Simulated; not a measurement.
# SnS₂: ε₂ with and without spin–orbit coupling

Berndtite-2T (SnS₂), space group P3̄m1 (No. 164), a = 3.639 Å and c = 5.868 Å. Both runs use PBE on 9 × 9 × 5 k-points, from independent transitions between the bands; one adds spin–orbit coupling. The plot shows ε₂ for a field across the optic axis.

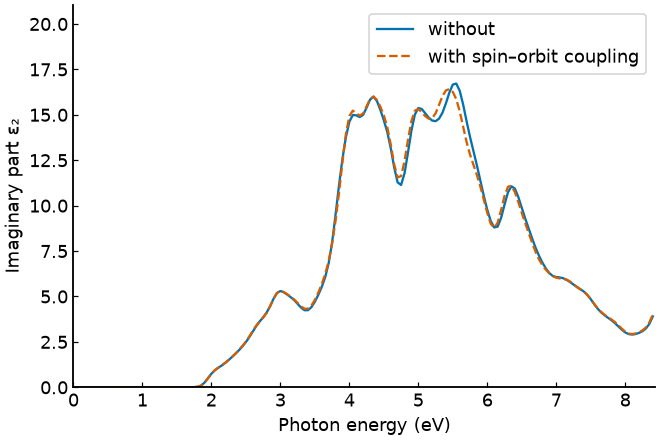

| run | smallest vertical gap (eV) | ε∞, field across the optic axis |
| --- | --- | --- |
| without | 1.94 | 8.97 |
| with spin–orbit coupling | 1.94 | 8.99 |

The smallest vertical gap changes by less than 0.02 eV. In the range drawn the two curves lie at most 7 % of the tallest peak apart. Small bumps can be left over from the k-mesh. The attraction between electron and hole is left out; it would move strength to lower energies. Local fields are left out. The smallest gap of all, 1.46 eV on the mesh, is indirect; the weak absorption that sets in there needs phonons and is missing here. PBE as a rule gives too small a gap.

Values given without a source come from calculations.

Run times and hardware (SCF and optical response, SnS2, 3 atoms, k-mesh 7×7×4, cutoff 420 eV, dense mesh 9×9×5), all on 4 threads of Arm Neoverse V1, shared host:

| level | wall time |
| --- | --- |
| PBE | 50 s |
| PBE, spin-orbit | 8.6 min |
